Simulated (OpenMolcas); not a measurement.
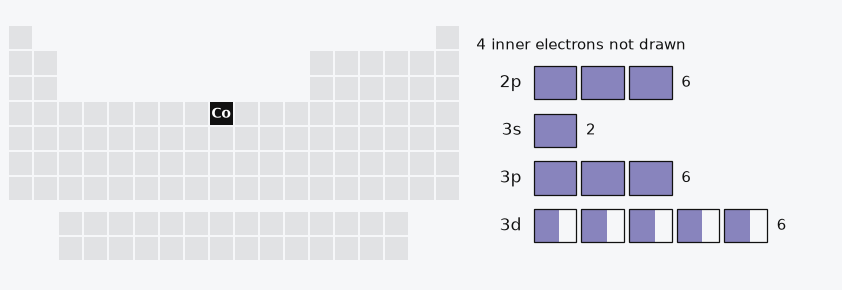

Left, the place of cobalt in the periodic table; right, the outer shells of the leading configuration of the lowest level: a box for each of the 2l + 1 orbitals, shaded by the share of the shell that is filled, with the electron count at the right.

Co³⁺: multiconfigurational calculation (part 1 of 2)

System: Co³⁺, among 5 point charges of −2 e at 1.76 Å, square pyramid (C4v), axial distortion 1.19, whose field is part of the energies.
Method: state-averaged CASSCF, active space 6 electrons in the shell 3d, basis ANO-RCC-VTZP, DKH2 scalar Hamiltonian, spin-orbit coupling by RASSI with atomic mean-field integrals (OpenMolcas).

The input:
```
&GATEWAY
Coord
1

Co 0.0 0.0 0.0
Basis=ANO-RCC-VTZP
Group=NoSym
NoMove
AngMom=0.0 0.0 0.0
AMFI
XField
5 Angstrom 0
1.760000 0.000000 0.000000 -2.000000
0.000000 1.760000 0.000000 -2.000000
-1.760000 0.000000 0.000000 -2.000000
0.000000 -1.760000 0.000000 -2.000000
0.000000 0.000000 2.094400 -2.000000
&SEWARD
&RASSCF
FileOrb=start.orb
Symmetry=1
Spin=5
nActEl=6 0 0
Inactive=9
Ras2=5
CIRoot=5 5 1
SDav=5
CIMx=300
Iter=120 100
PrWF=0.3
OrbListing=Nothing
MaxOrb=0
SupSym
1
15 10 11 12 13 14 27 28 29 30 31 32 33 34 35 36
>>> COPY $Project.JobIph JOB001
&RASSCF
FileOrb=start.orb
Symmetry=1
Spin=3
nActEl=6 0 0
Inactive=9
Ras2=5
CIRoot=45 45 1
SDav=45
CIMx=300
Iter=120 100
PrWF=0.3
OrbListing=Nothing
MaxOrb=0
SupSym
1
15 10 11 12 13 14 27 28 29 30 31 32 33 34 35 36
>>> COPY $Project.JobIph JOB002
&RASSCF
FileOrb=start.orb
Symmetry=1
Spin=1
nActEl=6 0 0
Inactive=9
Ras2=5
CIRoot=50 50 1
SDav=50
CIMx=300
Iter=120 100
PrWF=0.3
OrbListing=Nothing
MaxOrb=0
SupSym
1
15 10 11 12 13 14 27 28 29 30 31 32 33 34 35 36
>>> COPY $Project.JobIph JOB003
&RASSI
NrOfJobIphs=3 5 45 50
1 2 3 4 5
1 2 3 4 5 6 7 8 9 10 11 12 13 14 15 16 17 18 19 20 21 22 23 24 25 26 27
28 29 30 31 32 33 34 35 36 37 38 39 40 41 42 43 44 45
1 2 3 4 5 6 7 8 9 10 11 12 13 14 15 16 17 18 19 20 21 22 23 24 25 26 27
28 29 30 31 32 33 34 35 36 37 38 39 40 41 42 43 44 45 46 47 48 49 50
IphNames
JOB001
JOB002
JOB003
EJob
SpinOrbit
DIPRint=1.0
SOCoupling=1000.0
Subsets=2
Property=9
'ANGMOM' 1 'ANGMOM' 2 'ANGMOM' 3 'MLTPL  1' 1 'MLTPL  1' 2 'MLTPL  1' 3
'AMFI' 1 'AMFI' 2 'AMFI' 3
SOProperty=3
'ANGMOM' 1 'ANGMOM' 2 'ANGMOM' 3
```

The file start.orb holds starting orbitals from an earlier step. A driver script formed the levels outside the program, from RASSI's spin-orbit matrix and the active-space energies, averaged over the components of each term or state.

Hardware: 1 thread of Arm Neoverse V1, 24 GiB of memory available, shared host.

Command:
```bash
OMP_NUM_THREADS=1 MOLCAS_MEM=1689 MOLCAS_PROJECT=a pymolcas a.inp > a.log  # once for each step of the input, in one work folder
```

Output (extracts):
```
--- SEWARD ---
Basis set label: CO.ANO-RCC...6S5P3D2F1G.

      Electronic valence basis set:
      ------------------
      Associated Effective Charge  27.000000 au
      Associated Actual Charge     27.000000 au
      Nuclear Model: Point charge

      Shell  nPrim  nBasis  Cartesian Spherical Contaminant
         s      21       6        X
         p      15       5        X
         d      10       3                 X
         f       6       2                 X
         g       4       1                 X
                  Relativistic Douglas-Kroll-Hess integrals:
                    - DKH order of Hamiltonian: 2
                    - DKH order of Properties : 0
                  Atomic mean-field integrals
--- RASSCF ---
Wave function specifications:
      -----------------------------

      Number of closed shell electrons          18
      Number of electrons in active shells       6
      Max number of holes in RAS1 space          0
      Max nr of electrons in RAS3 space          0
      Number of inactive orbitals                9
      Number of active orbitals                  5
      Number of secondary orbitals              45
      Spin quantum number                      2.0
      State symmetry                             1
Orbital specifications:
      -----------------------

      Symmetry species                           1
                                                 a
      Frozen orbitals                            0
      Inactive orbitals                          9
      Active orbitals                            5
      RAS1 orbitals                              0
      RAS2 orbitals                              5
      RAS3 orbitals                              0
      Secondary orbitals                        45
      Deleted orbitals                           0
      Number of basis functions                 59
      Number of CSFs                             5
      Number of root(s) required                 5
      Iter CI   SX   CI       RASSCF       Energy    max ROT     max BLB   max BLB  Level Ln srch  Step   QN
          iter iter root      energy       change     param      element    value   shift minimum  type update
 Nr of preliminary CI iterations:   1
      Total energies have been shifted. Add                -1000.00 au
        1   1   10    0  -398.25741475    0.00E+00   1.86E-01*  14  31 1  5.55E-01*  0.00   0.00    SX    NO
        2   1   12    0  -398.52248756   -2.65E-01*  6.84E-02    9  23 1  3.66E-01*  0.25   0.00    SX    NO
        3   1   13    0  -398.56875626   -4.63E-02*  4.84E-02    8  22 1 -1.49E-01*  0.00   0.00    SX    NO
        4   1   13    0  -398.57804795   -9.29E-03*  3.52E-02    9  23 1  1.09E-01*  0.15   0.00    SX    NO
        5   1   13    0  -398.58343508   -5.39E-03* -1.38E-02    9  23 1 -7.02E-02*  0.05   0.61    QN   YES
        6   1   10    0  -398.58716193   -3.73E-03*  1.64E-03    7  21 1 -2.65E-03*  0.09   1.03    QN   YES
        7   1    7    0  -398.58716606   -4.13E-06*  6.76E-04   13  35 1  4.12E-04*  0.09   0.77    QN   YES
        8   1    7    0  -398.58716670   -6.42E-07*  3.98E-05    9  23 1  6.55E-05   0.09   0.94    QN   YES
        9   1    5    0  -398.58716671   -6.68E-09   5.55E-06    7  21 1 -1.11E-05   0.09   0.95    QN   YES
      Convergence after  9 iterations
       10   1    5    0  -398.58716671   -7.09E-11   5.55E-06   14  36 1 -1.36E-06   0.09   0.95    QN   YES
      Natural orbitals and occupation numbers for root  1
      sym 1:   1.000000   1.000000   1.000000   2.000000   1.000000
      Natural orbitals and occupation numbers for root  2
      sym 1:   1.000000   2.000000   1.000000   1.000000   1.000000
      Natural orbitals and occupation numbers for root  3
      sym 1:   1.000000   1.000000   2.000000   1.000000   1.000000
::    RASSCF root number  1 Total energy:  -1398.60748449
::    RASSCF root number  2 Total energy:  -1398.60748449
::    RASSCF root number  3 Total energy:  -1398.60291930
::    RASSCF root number  4 Total energy:  -1398.57315661
::    RASSCF root number  5 Total energy:  -1398.54478865
--- RASSCF ---
Wave function specifications:
      -----------------------------

      Number of closed shell electrons          18
      Number of electrons in active shells       6
      Max number of holes in RAS1 space          0
      Max nr of electrons in RAS3 space          0
      Number of inactive orbitals                9
      Number of active orbitals                  5
      Number of secondary orbitals              45
      Spin quantum number                      1.0
      State symmetry                             1
Orbital specifications:
      -----------------------

      Symmetry species                           1
                                                 a
      Frozen orbitals                            0
      Inactive orbitals                          9
      Active orbitals                            5
      RAS1 orbitals                              0
      RAS2 orbitals                              5
      RAS3 orbitals                              0
      Secondary orbitals                        45
      Deleted orbitals                           0
      Number of basis functions                 59
      Number of CSFs                            45
      Number of root(s) required                45
      Iter CI   SX   CI       RASSCF       Energy    max ROT     max BLB   max BLB  Level Ln srch  Step   QN
          iter iter root      energy       change     param      element    value   shift minimum  type update
 Nr of preliminary CI iterations:   1
      Total energies have been shifted. Add                -1000.00 au
        1   1    9    0  -398.40833169    0.00E+00  -8.59E-03   14  31 1 -2.20E-02*  0.08   0.00    SX    NO
        2   1   12    0  -398.40891502   -5.83E-04* -4.71E-03    7  23 1 -2.10E-02*  0.05   0.00    SX    NO
        3   1   12    0  -398.40903741   -1.22E-04*  3.72E-03    7  23 1  1.15E-02*  0.07   0.00    SX    NO
        4   1   11    0  -398.40909750   -6.01E-05* -2.64E-03    7  23 1 -8.71E-03*  0.06   0.00    SX    NO
        5   1   11    0  -398.40912675   -2.93E-05*  1.10E-03    7  23 1  6.11E-03*  0.07   0.58    LS   YES
        6   1    7    0  -398.40915747   -3.07E-05* -5.12E-05    7  23 1 -3.90E-05   0.06   1.01    QN   YES
        7   1    6    0  -398.40915748   -5.54E-09   1.72E-05   11  33 1  1.04E-05   0.06   0.84    QN   YES
      Convergence after  7 iterations
        8   1    6    0  -398.40915748   -6.19E-10   1.72E-05    7  23 1 -2.30E-06   0.06   0.84    QN   YES
      Natural orbitals and occupation numbers for root  1
      sym 1:   1.870523   1.064049   0.980638   1.895734   0.189056
      Natural orbitals and occupation numbers for root  2
      sym 1:   0.980638   1.895734   1.870523   1.064049   0.189056
      Natural orbitals and occupation numbers for root  3
      sym 1:   1.002915   1.790064   1.152841   1.790064   0.264114
::    RASSCF root number  1 Total energy:  -1398.50099653
::    RASSCF root number  2 Total energy:  -1398.50099653
::    RASSCF root number  3 Total energy:  -1398.50024292
::    RASSCF root number  4 Total energy:  -1398.49210782
::    RASSCF root number  5 Total energy:  -1398.48832616
::    RASSCF root number  6 Total energy:  -1398.48832616
::    RASSCF root number  7 Total energy:  -1398.48454028
::    RASSCF root number  8 Total energy:  -1398.48326902
::    RASSCF root number  9 Total energy:  -1398.48093881
::    RASSCF root number 10 Total energy:  -1398.48093881
::    RASSCF root number 11 Total energy:  -1398.47831085
::    RASSCF root number 12 Total energy:  -1398.46765446
::    RASSCF root number 13 Total energy:  -1398.46765446
::    RASSCF root number 14 Total energy:  -1398.46600164
::    RASSCF root number 15 Total energy:  -1398.46587462
::    RASSCF root number 16 Total energy:  -1398.46587462
::    RASSCF root number 17 Total energy:  -1398.46419982
::    RASSCF root number 18 Total energy:  -1398.45618887
::    RASSCF root number 19 Total energy:  -1398.44988673
::    RASSCF root number 20 Total energy:  -1398.44988673
::    RASSCF root number 21 Total energy:  -1398.44671418
::    RASSCF root number 22 Total energy:  -1398.44094613
::    RASSCF root number 23 Total energy:  -1398.43743006
::    RASSCF root number 24 Total energy:  -1398.43715172
::    RASSCF root number 25 Total energy:  -1398.43715172
::    RASSCF root number 26 Total energy:  -1398.42549334
::    RASSCF root number 27 Total energy:  -1398.41968341
::    RASSCF root number 28 Total energy:  -1398.41778934
::    RASSCF root number 29 Total energy:  -1398.41778934
::    RASSCF root number 30 Total energy:  -1398.41713087
--- RASSCF ---
Wave function specifications:
      -----------------------------

      Number of closed shell electrons          18
      Number of electrons in active shells       6
      Max number of holes in RAS1 space          0
      Max nr of electrons in RAS3 space          0
      Number of inactive orbitals                9
      Number of active orbitals                  5
      Number of secondary orbitals              45
      Spin quantum number                      0.0
      State symmetry                             1
Orbital specifications:
      -----------------------

      Symmetry species                           1
                                                 a
      Frozen orbitals                            0
      Inactive orbitals                          9
      Active orbitals                            5
      RAS1 orbitals                              0
      RAS2 orbitals                              5
      RAS3 orbitals                              0
      Secondary orbitals                        45
      Deleted orbitals                           0
      Number of basis functions                 59
      Number of CSFs                            50
      Number of root(s) required                50
      Iter CI   SX   CI       RASSCF       Energy    max ROT     max BLB   max BLB  Level Ln srch  Step   QN
          iter iter root      energy       change     param      element    value   shift minimum  type update
 Nr of preliminary CI iterations:   1
      Total energies have been shifted. Add                -1000.00 au
        1   1   10    0  -398.32056455    0.00E+00  -4.04E-03   14  31 1 -1.05E-02*  0.06   0.00    SX    NO
        2   1   12    0  -398.32070519   -1.41E-04*  2.29E-03    7  23 1 -1.06E-02*  0.04   0.00    SX    NO
        3   1   11    0  -398.32073633   -3.11E-05*  1.81E-03    7  23 1  6.05E-03*  0.05   0.00    SX    NO
        4   1   11    0  -398.32075209   -1.58E-05* -1.31E-03    7  23 1 -4.65E-03*  0.05   0.00    SX    NO
        5   1   10    0  -398.32076022   -8.12E-06* -5.50E-04    7  23 1  3.33E-03*  0.05   0.58    LS   YES
        6   1    6    0  -398.32076940   -9.18E-06*  1.50E-05    7  23 1 -2.03E-05   0.05   1.00    QN   YES
        7   1    5    0  -398.32076940   -7.88E-10   5.11E-06    7  23 1 -3.19E-06   0.05   0.91    QN   YES
      Convergence after  7 iterations
        8   1    5    0  -398.32076940   -6.14E-11   5.11E-06   14  31 1  6.84E-07   0.05   0.91    QN   YES
      Natural orbitals and occupation numbers for root  1
      sym 1:   0.296118   1.839968   1.873751   1.873751   0.116411
      Natural orbitals and occupation numbers for root  2
      sym 1:   0.992288   1.788789   1.842227   1.137160   0.239536
      Natural orbitals and occupation numbers for root  3
      sym 1:   0.992288   1.137160   1.788789   1.842227   0.239536
::    RASSCF root number  1 Total energy:  -1398.44852791
::    RASSCF root number  2 Total energy:  -1398.44304127
::    RASSCF root number  3 Total energy:  -1398.44304127
::    RASSCF root number  4 Total energy:  -1398.43761219
::    RASSCF root number  5 Total energy:  -1398.43534514
::    RASSCF root number  6 Total energy:  -1398.43216988
::    RASSCF root number  7 Total energy:  -1398.42666548
::    RASSCF root number  8 Total energy:  -1398.42666548
::    RASSCF root number  9 Total energy:  -1398.42269614
::    RASSCF root number 10 Total energy:  -1398.41987242
::    RASSCF root number 11 Total energy:  -1398.41949222
::    RASSCF root number 12 Total energy:  -1398.41896751
::    RASSCF root number 13 Total energy:  -1398.41896751
::    RASSCF root number 14 Total energy:  -1398.40389694
::    RASSCF root number 15 Total energy:  -1398.39870231
::    RASSCF root number 16 Total energy:  -1398.39611018
::    RASSCF root number 17 Total energy:  -1398.39611018
::    RASSCF root number 18 Total energy:  -1398.39529689
::    RASSCF root number 19 Total energy:  -1398.39243001
::    RASSCF root number 20 Total energy:  -1398.39128283
::    RASSCF root number 21 Total energy:  -1398.39029878
::    RASSCF root number 22 Total energy:  -1398.39029878
::    RASSCF root number 23 Total energy:  -1398.38616642
::    RASSCF root number 24 Total energy:  -1398.37503806
::    RASSCF root number 25 Total energy:  -1398.37022970
::    RASSCF root number 26 Total energy:  -1398.35997271
::    RASSCF root number 27 Total energy:  -1398.35997271
::    RASSCF root number 28 Total energy:  -1398.34797849
::    RASSCF root number 29 Total energy:  -1398.34797849
::    RASSCF root number 30 Total energy:  -1398.32622653
```

(Continued in part 2.) Outcome of the run: converged.

Run time: the OpenMolcas run behind this took 29 s of wall time on one thread of Arm Neoverse V1. The machine was shared, so the time is rough.
